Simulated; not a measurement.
# GeN: the cost of one run

Program: an electronic-structure code. Level of theory: DFT r2SCAN, scalar-relativistic, plane waves, PAW. These are calculated values, not measurements.

1 further run of the same task is left out (set aside as unsound or not needed).

### Step 1. Starting point

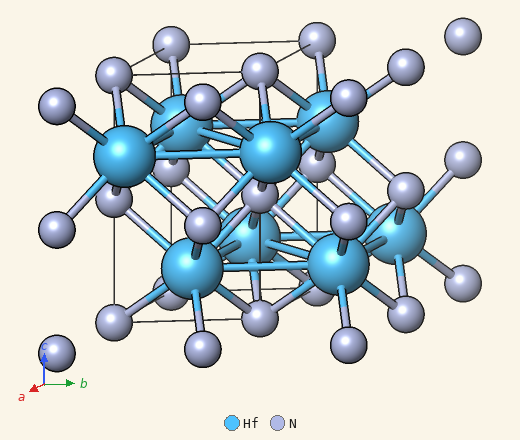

Start, viewed slightly off an axis; hafnium blue, nitrogen light blue. 2×2×1 cells are drawn. Atoms on the faces are drawn again on the opposite ones.

As a file:

```
Hf N
1.0
     3.14430    0.00000    0.00000
    -1.57215    2.72304    0.00000
     0.00000    0.00000    5.42524
Hf N
2 2
Direct
  0.66667 0.33333 0.75000
  0.33333 0.66667 0.25000
  0.00000 0.00000 0.00000
  0.00000 0.00000 0.50000
```

It goes back to an entry of the Materials Project, which need not be the stable form.

This cell was relaxed beforehand with the same method: volume 11.61 Å³/atom, gap on the mesh none (metal).

### Step 2. Hf → Ge: the starting cell

The start of GeN: fractional positions of relaxed HfN, cell scaled by 0.848, a guess from tabulated radii.

### Step 3. A first look at the start (GeN)

input.yaml reads:

```yaml
crystal:
  lattice:
    - [2.6674997696, 0.0, 0.0]
    - [-1.3337498848, 2.310122565, 0.0]
    - [0.0, 0.0, 4.6025616853]
  atoms:
    - { symbol: Ge, position: [0.6666666667, 0.3333333333, 0.75] }
    - { symbol: Ge, position: [0.3333333333, 0.6666666667, 0.25] }
    - { symbol: "N", position: [0.0, 0.0, 0.0] }
    - { symbol: "N", position: [0.0, 0.0, 0.5] }
basis:
  ecutwfc: 500
kpoints:
  mp_grid: { grid: [6, 6, 4] }
hamiltonian:
  xc: r2scan
scf:
  occupations: { method: gaussian, width: 0.1 }
output:
  forces: true
  stress: true
  eigenvalues: true
```

On the command line:

```sh
> dft run input.yaml --threads 1 --pin off --max-ram 2560MiB --backend cpu --events-out ev --progress --plain --runs-dir out
```

What time and memory should one allow on 1 thread of Intel Xeon Platinum 8488C (Sapphire Rapids), shared host?

About 1.8 s, with a peak of 0.41 GiB.
